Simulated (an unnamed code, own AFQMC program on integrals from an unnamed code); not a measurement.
# WSiH₂+ (sextet): quantum Monte Carlo beside coupled cluster, def2-SVP

How near does AFQMC come to the top of the ladder for WSiH₂+ (sextet)?

Method: def2-SVP, frozen cores; program: unnamed code, Gaussian basis, and an in-house AFQMC program on its integrals; all values are calculated.

To be run: CCSD(T) on ROHF; PBE (unrestricted); CCSDT(Q) on ROHF; r2SCAN (unrestricted); PBE0 (unrestricted); B3LYP (unrestricted); wB97M-V (unrestricted); B2PLYP (unrestricted); Phaseless AFQMC, CISD trial on ROHF; Phaseless AFQMC, single-determinant trial on ROHF; Free-projection AFQMC, CISD trial on ROHF; CCSD(T) on UHF; CCSDT(Q) on UHF; CCSD(T) on UHF; CCSD(T) on UHF; PBE (unrestricted); r2SCAN (unrestricted); PBE0 (unrestricted); B3LYP (unrestricted); wB97M-V (unrestricted); B2PLYP (unrestricted); Phaseless AFQMC, CISD trial on UHF; Phaseless AFQMC, single-determinant trial on UHF; Free-projection AFQMC, CISD trial on UHF.

## (1) The geometry

The geometry is a PBE0/def2-TZVP stationary point (not a proven minimum). No spin-orbit coupling is included. Elements past krypton take def2 core potentials.

4 atoms, charge 1, spin multiplicity 6.

Atoms are counted from 1 here; the program's logs count them from 0.

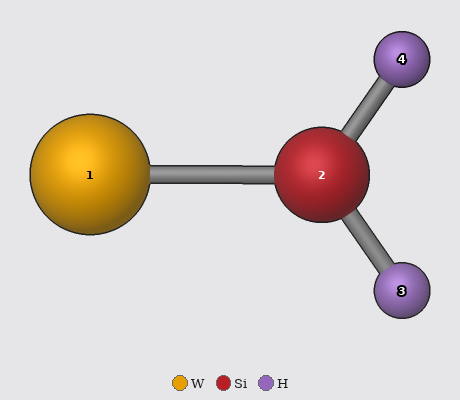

The structure; tungsten amber, silicon red, hydrogen purple; atoms are numbered from 1 in the order of the file.

## (2) CCSD(T) on ROHF

File in.yaml:

```yaml
crystal:
  periodic: [false, false, false]
  atoms:
    - {symbol: W, position_ang: [0.000000, 0.000000, 0.351057]}
    - {symbol: Si, position_ang: [0.000000, 0.000000, -2.087445]}
    - {symbol: H, position_ang: [0.000000, -1.220253, -2.932446]}
    - {symbol: H, position_ang: [0.000000, 1.220253, -2.932446]}
basis:
  gaussian: {orbitals: def2-SVP}
total_charge: 1
magnetization: {spin_polarized: false, initial_magnetization: 5}
correlation: {method: ccsd_t, electrons: outside_noble_gas, hamiltonian_folder: ham}
```

The run is started by

```sh
> dft run in.yaml --threads 1 --pin off --events-out ev --progress --plain --max-ram 16896MiB --backend cuda --devices 0, --max-vram 18GiB
```

Output, shortened:

```text
Functional definition: HF
  name "HF"
  cite "Fock, Z. Phys. 61, 126 (1930) doi:10.1007/BF01340294"
  parent pbe
[...]
587 factors; integrals over basis functions are off by at most 1.2e-3 eV
[...]
mean field -9689.56318552 eV, -356.0848792462 hartree, gradient 4.0e-6 eV, S^2 8.750000; 16 other end points of the search recorded, 0 dependent functions left out
[...]
determinant -9689.56318552 eV, -356.0848792462 hartree, with singles and doubles -9694.53701399 eV, -356.2676640710 hartree
determinant -9687.49083706 eV, -356.0087218449 hartree, with singles and doubles -9692.35536173 eV, -356.1874898291 hartree
[...]
determinant -9686.91407974 eV, -355.9875264042 hartree, with singles and doubles -9691.48264592 eV, -356.1554181146 hartree
determinant -9686.12206465 eV, -355.9584203864 hartree, with singles and doubles -9691.50087934 eV, -356.1560881804 hartree
9 core orbitals not correlated: weight in the atoms' cores, before any rotation towards them, 0.999 or more for the frozen orbitals, at most 0.000 for the correlated occupied ones
reference -9689.56318552 eV, -356.0848792462 hartree; 8, 3 occupied and 43, 48 virtual orbitals, 587 factors
second order -4.08464722 eV of doubles, -0.03371789 eV of singles
cycle   1  -4.97445981 eV  change   -6.3e-4 eV  update   1.9e-3
[...]
cycle   7  -4.97569130 eV  change   -6.6e-6 eV  update   1.2e-5
perturbative correction -0.14582317 eV, -0.0053589025 hartree
Total energy: -9694.68469999 eV, -356.2730914314 hartree
```

It took 3.1 s on 1 × NVIDIA H100 80GB HBM3 with 1 thread of AMD EPYC 7R13 (Zen 3), shared host; peak host memory 0.83 GiB.

From the report: correlation -5.1215 eV; T1 0.035; largest double amplitude 0.05.

This run also writes the integrals to the folder ham.

## (3) PBE (unrestricted)

Edit in.yaml of step 2 so:

```diff
@@ -10,3 +10,4 @@
 total_charge: 1
-magnetization: {spin_polarized: false, initial_magnetization: 5}
-correlation: {method: ccsd_t, electrons: outside_noble_gas, hamiltonian_folder: ham}
+magnetization: {spin_polarized: true, initial_magnetization: 5}
+hamiltonian: {xc: {name: PBE}}
+output: {orbitals: {seedname: orbitals}}
```

The run is started by

```sh
> dft run in.yaml --threads 1 --pin off --events-out ev --progress --plain --max-ram 5632MiB --backend cpu
```

Output, shortened:

```text
Functional definition: PBE
  name "PBE"
  cite "Perdew, Burke & Ernzerhof, Phys. Rev. Lett. 77, 3865 (1996) doi:10.1103/PhysRevLett.77.3865"
  parent pbe
[...]
619 factors; their error is unknown
[...]
mean field -9718.58215444 eV, -357.1513066841 hartree, gradient 8.2e-5 eV, S^2 8.761352; 9 other end points of the search recorded, 0 dependent functions left out
reference -9718.58219800 eV, -357.1513082848 hartree; 17, 12 occupied and 43, 48 virtual orbitals, 619 factors
Total energy: -9718.58219800 eV, -357.1513082848 hartree
```

It took 9.5 s on 1 thread of AMD EPYC 7R13 (Zen 3), shared host; peak memory 0.74 GiB.

From the report: ⟨S²⟩ of the determinant 8.761 (pure sextet: 8.75).

## (4) CCSDT(Q) on ROHF

Edit in.yaml of step 3 so:

```diff
@@ -10,4 +10,3 @@
 total_charge: 1
-magnetization: {spin_polarized: true, initial_magnetization: 5}
-hamiltonian: {xc: {name: PBE}}
-output: {orbitals: {seedname: orbitals}}
+magnetization: {spin_polarized: false, initial_magnetization: 5}
+correlation: {method: ccsdt_q, electrons: outside_noble_gas}
```

The run is started by

```sh
> dft run in.yaml --threads 1 --pin off --events-out ev --progress --plain --max-ram 16896MiB --backend cuda --devices 0, --max-vram 18GiB
```

Output, shortened:

```text
Functional definition: HF
  name "HF"
  cite "Fock, Z. Phys. 61, 126 (1930) doi:10.1007/BF01340294"
  parent pbe
[...]
1033 factors; integrals over basis functions are off by at most 2.2e-7 eV
[...]
mean field -9689.56321454 eV, -356.0848803127 hartree, gradient 4.1e-6 eV, S^2 8.750000; 16 other end points of the search recorded, 0 dependent functions left out
[...]
reference -9689.56321454 eV, -356.0848803127 hartree; 8, 3 occupied and 43, 48 virtual orbitals, 1033 factors
second order -4.08464020 eV of doubles, -0.03371792 eV of singles
cycle   1  -4.68914587 eV  change   -5.7e-1 eV  update   8.5e-2
[...]
cycle  18  -5.15544071 eV  change    5.6e-7 eV  update   1.3e-6
perturbative correction -0.00746113 eV, -0.0002741913 hartree
Total energy: -9694.72611638 eV, -356.2746134555 hartree
```

Run time: 6.5 s. Hardware: 1 × NVIDIA H100 80GB HBM3 with 1 thread of AMD EPYC 7R13 (Zen 3), shared host; peak host memory 0.89 GiB.

From the report: correlation -5.1629 eV; T1 0.037; largest double amplitude 0.06.

## (5) r2SCAN (unrestricted)

Edit in.yaml of step 4 so:

```diff
@@ -10,3 +10,3 @@
 total_charge: 1
-magnetization: {spin_polarized: false, initial_magnetization: 5}
-correlation: {method: ccsdt_q, electrons: outside_noble_gas}
+magnetization: {spin_polarized: true, initial_magnetization: 5}
+hamiltonian: {xc: {name: r2SCAN}}
```

The run is started by

```sh
> dft run in.yaml --threads 1 --pin off --events-out ev --progress --plain --max-ram 5632MiB --backend cpu
```

Output, shortened:

```text
Functional definition: r2SCAN
  name "r2SCAN"
  cite "Furness, Kaplan, Ning, Perdew & Sun, J. Phys. Chem. Lett. 11, 8208 (2020) doi:10.1021/acs.jpclett.0c02405"
  cite "Furness, Kaplan, Ning, Perdew & Sun, J. Phys. Chem. Lett. 11, 9248 (2020) doi:10.1021/acs.jpclett.0c03077"
  parent r2scan
[...]
619 factors; their error is unknown
[...]
mean field -9722.18829766 eV, -357.2838300030 hartree, gradient 5.4e-5 eV, S^2 8.770260; 3 other end points of the search recorded, 0 dependent functions left out
reference -9722.18831496 eV, -357.2838306387 hartree; 17, 12 occupied and 43, 48 virtual orbitals, 619 factors
Total energy: -9722.18831496 eV, -357.2838306387 hartree
```

Run time: 14 s. Hardware: 1 thread of AMD EPYC 7R13 (Zen 3), shared host; peak memory 0.74 GiB.

From the report: ⟨S²⟩ of the determinant 8.770 (pure sextet: 8.75).

## (6) PBE0 (unrestricted)

Edit in.yaml of step 5 so:

```diff
@@ -11,2 +11,3 @@
 magnetization: {spin_polarized: true, initial_magnetization: 5}
-hamiltonian: {xc: {name: r2SCAN}}
+hamiltonian: {xc: {name: PBE0}}
+output: {orbitals: {seedname: orbitals}}
```

Same command.

Output, shortened:

```text
Functional definition: PBE0
  name "PBE0"
  cite "Adamo & Barone, J. Chem. Phys. 110, 6158 (1999) doi:10.1063/1.478522"
  cite "Perdew, Burke & Ernzerhof, Phys. Rev. Lett. 77, 3865 (1996) doi:10.1103/PhysRevLett.77.3865"
  parent pbe
[...]
587 factors; integrals over basis functions are off by at most 1.2e-3 eV
[...]
mean field -9718.26246567 eV, -357.1395583384 hartree, gradient 2.0e-5 eV, S^2 8.763417; 0 other end points of the search recorded, 0 dependent functions left out
reference -9718.26249896 eV, -357.1395595617 hartree; 17, 12 occupied and 43, 48 virtual orbitals, 587 factors
Total energy: -9718.26249896 eV, -357.1395595617 hartree
```

Wall time 2 s (1 thread of AMD EPYC 7R13 (Zen 3), shared host); peak memory 1.6 GiB.

From the report: ⟨S²⟩ of the determinant 8.763 (pure sextet: 8.75).

## (7) B3LYP (unrestricted)

Edit in.yaml of step 6 so:

```diff
@@ -11,3 +11,2 @@
 magnetization: {spin_polarized: true, initial_magnetization: 5}
-hamiltonian: {xc: {name: PBE0}}
-output: {orbitals: {seedname: orbitals}}
+hamiltonian: {xc: {name: B3LYP}}
```

Same command.

Output, shortened:

```text
Functional definition: B3LYP
  name "B3LYP"
  cite "Stephens, Devlin, Chabalowski & Frisch, J. Phys. Chem. 98, 11623 (1994) doi:10.1021/j100096a001"
  cite "Becke, Phys. Rev. A 38, 3098 (1988) doi:10.1103/PhysRevA.38.3098"
  cite "Lee, Yang & Parr, Phys. Rev. B 37, 785 (1988) doi:10.1103/PhysRevB.37.785"
  cite "Vosko, Wilk & Nusair, Can. J. Phys. 58, 1200 (1980) doi:10.1139/p80-159"
[...]
587 factors; integrals over basis functions are off by at most 1.2e-3 eV
[...]
mean field -9722.85650632 eV, -357.3083862186 hartree, gradient 3.9e-5 eV, S^2 8.757517; 0 other end points of the search recorded, 0 dependent functions left out
reference -9722.85672247 eV, -357.3083941618 hartree; 17, 12 occupied and 43, 48 virtual orbitals, 587 factors
Total energy: -9722.85672247 eV, -357.3083941618 hartree
```

Wall time 2 s (1 thread of AMD EPYC 7R13 (Zen 3), shared host); peak memory 1.6 GiB.

From the report: ⟨S²⟩ of the determinant 8.758 (pure sextet: 8.75).

## (8) wB97M-V (unrestricted)

Edit in.yaml of step 7 so:

```diff
@@ -11,2 +11,3 @@
 magnetization: {spin_polarized: true, initial_magnetization: 5}
-hamiltonian: {xc: {name: B3LYP}}
+hamiltonian: {xc: {name: wB97M-V}}
+output: {orbitals: {seedname: orbitals}}
```

The command is unchanged.

Output, shortened:

```text
Functional definition: wB97M-V
  name "wB97M-V"
  cite "Mardirossian & Head-Gordon, J. Chem. Phys. 144, 214110 (2016) doi:10.1063/1.4952647"
  cite "Becke, J. Chem. Phys. 107, 8554 (1997) doi:10.1063/1.475007"
  cite "Vydrov & Van Voorhis, J. Chem. Phys. 133, 244103 (2010) doi:10.1063/1.3521275"
  # Of w^i u^j: cxij and so on, Table III.
[...]
  gx(w, u) = 1 - cx + cx01*u + cx10*w
[...]
587 factors; integrals over basis functions are off by at most 1.2e-3 eV
188 factors; integrals over basis functions are off by at most 6.1e-4 eV
[...]
mean field -9718.42481666 eV, -357.1455246275 hartree, gradient 5.2e-5 eV, S^2 8.759124; 0 other end points of the search recorded, 0 dependent functions left out
reference -9718.42486184 eV, -357.1455262876 hartree; 17, 12 occupied and 43, 48 virtual orbitals, 587 factors
Total energy: -9718.42486184 eV, -357.1455262876 hartree
```

Wall time 9.5 s (1 thread of AMD EPYC 7R13 (Zen 3), shared host); peak memory 1.6 GiB.

From the report: ⟨S²⟩ of the determinant 8.759 (pure sextet: 8.75).

## (9) B2PLYP (unrestricted)

Edit in.yaml of step 8 so:

```diff
@@ -11,3 +11,3 @@
 magnetization: {spin_polarized: true, initial_magnetization: 5}
-hamiltonian: {xc: {name: wB97M-V}}
-output: {orbitals: {seedname: orbitals}}
+hamiltonian: {xc: {name: B2PLYP}}
+correlation: {electrons: outside_noble_gas}
```

Launched as before.

Output, shortened:

```text
Functional definition: B2PLYP
  name "B2PLYP"
  cite "Grimme, J. Chem. Phys. 124, 034108 (2006) doi:10.1063/1.2148954"
  cite "Becke, Phys. Rev. A 38, 3098 (1988) doi:10.1103/PhysRevA.38.3098"
  cite "Lee, Yang & Parr, Phys. Rev. B 37, 785 (1988) doi:10.1103/PhysRevB.37.785"
[...]
587 factors; integrals over basis functions are off by at most 1.2e-3 eV
[...]
mean field -9711.13035978 eV, -356.8774582812 hartree, gradient 3.9e-6 eV, S^2 8.761764; 0 other end points of the search recorded, 0 dependent functions left out
9 core orbitals not correlated: weight in the atoms' cores, before any rotation towards them, 1.000 or more for the frozen orbitals, at most 0.000 for the correlated occupied ones
reference -9711.13049616 eV, -356.8774632933 hartree; 8, 3 occupied and 43, 48 virtual orbitals, 587 factors
second order -5.30255370 eV of doubles, -0.00000000 eV of singles
Total energy: -9712.56218566 eV, -356.9300769119 hartree
```

Wall time 2.5 s (1 thread of AMD EPYC 7R13 (Zen 3), shared host); peak memory 1.6 GiB.

From the report: ⟨S²⟩ of the determinant 8.762 (pure sextet: 8.75).

## (10) Phaseless AFQMC, CISD trial on ROHF

It reads the integrals that the CCSD(T) run on this determinant wrote.

The run is started by

```sh
> afqmc ham --method phaseless --trial cisd --walkers 4000 --populations 20 --least-time 60 --time-step 0.005 --steps-per-block 50 --equilibration-blocks 40 --max-blocks 4000 --target-error 0.0002 --factor-cut 1e-05 --start spin_pure --seed 5679 --release-times 0.24,0.6,1.2,2,3,4.2 --release-step 0.04 --release-every 3 --taylor-order 6
```

Output:

```text
orbitals 51  electrons 8 3  factors 416 of 587
reference energy -356.08487925 Eh
CCSD correlation -0.18285303 Eh in 13 cycles, weight of the determinant in the CISD state 0.8696
energy of the start -356.267735 Eh
 block  time / (1/Eh)  mean weight  energy / Eh
     1     0.250  0.9998  -356.265395
     2     0.500  0.9998  -356.266112
     3     0.750  1.0000  -356.267482
     4     1.000  1.0000  -356.268743
     5     1.250  1.0000  -356.269894
     6     1.500  1.0001  -356.270443
     7     1.750  1.0000  -356.271399
     8     2.000  0.9999  -356.271780
     9     2.250  1.0003  -356.271898
    10     2.500  1.0001  -356.272222
    11     2.750  1.0002  -356.272679
    13     3.250  1.0000  -356.272948
    15     3.750  1.0002  -356.273098
    17     4.250  0.9998  -356.273444
    19     4.750  0.9999  -356.273613
    21     5.250  1.0000  -356.273329
    23     5.750  1.0002  -356.273383
    25     6.250  0.9999  -356.273967
    27     6.750  0.9997  -356.274006
    29     7.250  0.9998  -356.274163
    31     7.750  0.9999  -356.273323
    33     8.250  1.0000  -356.273128
    35     8.750  1.0001  -356.273425
    37     9.250  0.9998  -356.273896
    39     9.750  1.0001  -356.273353
    41    10.250  1.0001  -356.274119
    43    10.750  0.9999  -356.273496
    45    11.250  1.0001  -356.273650
    47    11.750  1.0001  -356.273499
    49    12.250  1.0000  -356.273806
    51    12.750  0.9998  -356.273964
    53    13.250  1.0000  -356.274482
    55    13.750  1.0002  -356.274078
    57    14.250  0.9998  -356.274487
    59    14.750  0.9999  -356.273965
    61    15.250  1.0000  -356.273947
    63    15.750  1.0000  -356.274258
    65    16.250  0.9999  -356.273825
    67    16.750  0.9999  -356.273337
    69    17.250  0.9997  -356.274025
    71    17.750  1.0002  -356.273021
    73    18.250  0.9998  -356.273220
    75    18.750  1.0001  -356.273484
    77    19.250  1.0003  -356.273565
    79    19.750  0.9998  -356.274109
    81    20.250  0.9999  -356.273883
    83    20.750  1.0001  -356.273694
    85    21.250  1.0000  -356.274219
    87    21.750  1.0001  -356.273742
    89    22.250  0.9996  -356.273895
error from the spread of 20 populations
released: time / (1/Eh)  energy / Eh  error  mean overlap
  0.24  -356.271166  0.002731  0.9990
  0.60  -356.274047  0.000107  0.9993
  1.20  -356.274475  0.000096  0.9943
  2.00  -356.274497  0.000144  0.9899
  3.00  -356.274508  0.000125  0.9927
  4.20  -356.274442  0.000364  0.9857
energy -356.273805 +/- 0.000121 Eh
```

Energy -9694.7041 ± 0.0033 eV. Caveats: constraint bias not in the error.

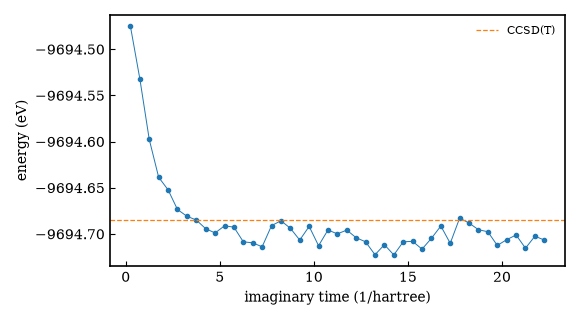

Block energies along the walk.

## (11) Phaseless AFQMC, single-determinant trial on ROHF

It reads the integrals that the CCSD(T) run on this determinant wrote.

The run is started by

```sh
> afqmc ham --method phaseless --trial hf --walkers 4000 --populations 20 --least-time 40 --time-step 0.005 --steps-per-block 20 --equilibration-blocks 160 --max-blocks 4000 --target-error 0.001 --factor-cut 1e-05 --start spin_pure --seed 625 --taylor-order 6
```

Output:

```text
orbitals 51  electrons 8 3  factors 416 of 587
reference energy -356.08487925 Eh
CCSD correlation -0.18285303 Eh in 13 cycles, weight of the determinant in the CISD state 0.8696
energy of the start -356.084883 Eh
 block  time / (1/Eh)  mean weight  energy / Eh
     1     0.100  1.0007  -356.116623
     2     0.200  1.0011  -356.141047
     3     0.300  1.0013  -356.161123
     4     0.400  1.0008  -356.178294
     5     0.500  1.0012  -356.191299
     6     0.600  1.0010  -356.203144
     7     0.700  1.0004  -356.212118
     8     0.800  1.0004  -356.218717
     9     0.900  1.0006  -356.226468
    10     1.000  1.0005  -356.232681
    13     1.300  1.0003  -356.243346
    19     1.900  0.9999  -356.257230
    25     2.500  1.0001  -356.265341
    31     3.100  0.9998  -356.268400
    37     3.700  1.0000  -356.271128
    43     4.300  0.9998  -356.269741
    49     4.900  0.9997  -356.269916
    55     5.500  1.0001  -356.269762
    61     6.100  1.0000  -356.275806
    67     6.700  0.9998  -356.273478
    73     7.300  1.0000  -356.273741
    79     7.900  1.0001  -356.271091
    85     8.500  0.9999  -356.272535
    91     9.100  0.9997  -356.274763
    97     9.700  1.0002  -356.274813
   103    10.300  1.0000  -356.271419
   109    10.900  0.9999  -356.269040
   115    11.500  0.9998  -356.272207
   121    12.100  1.0000  -356.272722
   127    12.700  0.9999  -356.274216
   133    13.300  0.9999  -356.274088
   139    13.900  1.0000  -356.271035
   145    14.500  1.0002  -356.270420
   151    15.100  1.0000  -356.271736
   157    15.700  0.9999  -356.273832
   163    16.300  1.0004  -356.275100
   169    16.900  1.0000  -356.274392
   175    17.500  0.9999  -356.271319
   181    18.100  1.0000  -356.271947
   187    18.700  1.0000  -356.274631
   193    19.300  0.9997  -356.271564
   199    19.900  0.9999  -356.271179
   205    20.500  1.0001  -356.273935
   211    21.100  0.9997  -356.272418
   217    21.700  0.9996  -356.273788
   223    22.300  0.9999  -356.273221
   229    22.900  1.0004  -356.274749
   235    23.500  0.9998  -356.271819
error from the spread of 20 populations
energy -356.273525 +/- 0.000849 Eh
```

Energy -9694.6965 ± 0.0231 eV. Caveats: constraint bias not in the error.

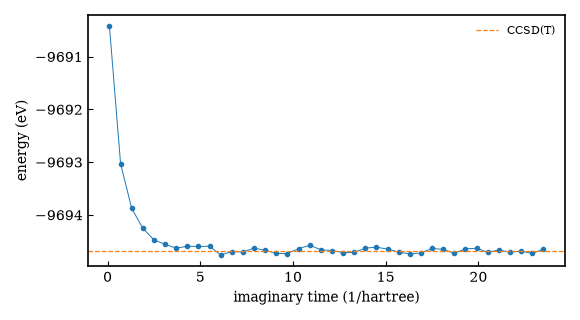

Block energies along the walk.

## (12) Free-projection AFQMC, CISD trial on ROHF

It reads the integrals that the CCSD(T) run on this determinant wrote.

The run is started by

```sh
> afqmc ham --method free --trial cisd --walkers 4000 --time-step 0.03 --max-blocks 4000 --target-error 0.0004 --factor-cut 1e-05 --seed 6126 --times 0,0.21,0.42,0.81,1.2,1.8,2.4,3 --taylor-order 8
```

Output:

```text
orbitals 51  electrons 8 3  factors 416 of 587
reference energy -356.08487925 Eh
CCSD correlation -0.18285303 Eh in 13 cycles, weight of the determinant in the CISD state 0.8696
repeat  energy at the last time / Eh  error
    10  -356.274381  0.000095
    20  -356.274394  0.000068
    30  -356.274331  0.000057
time / (1/Eh)  energy / Eh  error  mean overlap
  0.00  -356.267708  0.000019  1.1497
  0.21  -356.270021  0.000024  1.1500
  0.42  -356.271377  0.000030  1.1513
  0.81  -356.272782  0.000029  1.1514
  1.20  -356.273491  0.000041  1.1504
  1.80  -356.273936  0.000049  1.1529
  2.40  -356.274170  0.000065  1.1581
  3.00  -356.274342  0.000056  1.1607
energy -356.274342 +/- 0.000056 Eh
```

Energy -9694.7187 ± 0.0015 eV. The run doesn't count as converged. Caveats: remainder of the start not in the error; start not forgotten.

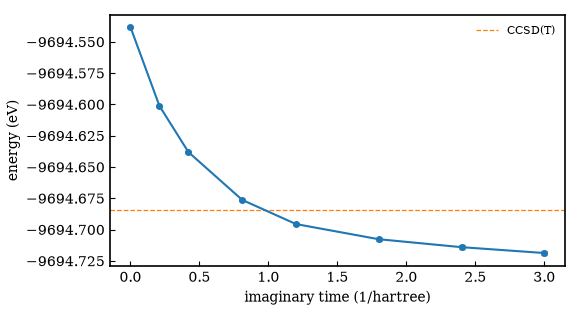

Energy against projection time, with error bars.

## (13) CCSD(T) on UHF

Edit in.yaml of step 9 so:

```diff
@@ -11,3 +11,2 @@
 magnetization: {spin_polarized: true, initial_magnetization: 5}
-hamiltonian: {xc: {name: B2PLYP}}
-correlation: {electrons: outside_noble_gas}
+correlation: {method: ccsd_t, electrons: outside_noble_gas, hamiltonian_folder: ham}
```

The run is started by

```sh
> dft run in.yaml --threads 1 --pin off --events-out ev --progress --plain --max-ram 16896MiB --backend cuda --devices 0, --max-vram 18GiB
```

Output, shortened:

```text
Functional definition: HF
  name "HF"
  cite "Fock, Z. Phys. 61, 126 (1930) doi:10.1007/BF01340294"
  parent pbe
[...]
587 factors; integrals over basis functions are off by at most 1.2e-3 eV
[...]
mean field -9689.74998423 eV, -356.0917439722 hartree, gradient 2.0e-6 eV, S^2 8.776672; 15 other end points of the search recorded, 0 dependent functions left out
[...]
reference -9689.74998423 eV, -356.0917439722 hartree; 8, 3 occupied and 43, 48 virtual orbitals, 587 factors
second order -4.02410462 eV of doubles, -0.00000000 eV of singles
cycle   1  -4.88054596 eV  change   -5.7e-4 eV  update   1.8e-3
[...]
cycle   7  -4.88174630 eV  change   -5.2e-6 eV  update   1.3e-5
perturbative correction -0.14314988 eV, -0.0052606611 hartree
Total energy: -9694.77488042 eV, -356.2764055009 hartree
```

Wall time 4.6 s (1 × NVIDIA H100 80GB HBM3 with 1 thread of AMD EPYC 7R13 (Zen 3), shared host); peak host memory 1.6 GiB.

From the report: ⟨S²⟩ of the determinant 8.777 (pure sextet: 8.75); correlation -5.0249 eV; T1 0.032; largest double amplitude 0.05.

This run also writes the integrals to the folder ham.

(Part 1 of 2 ends here.)
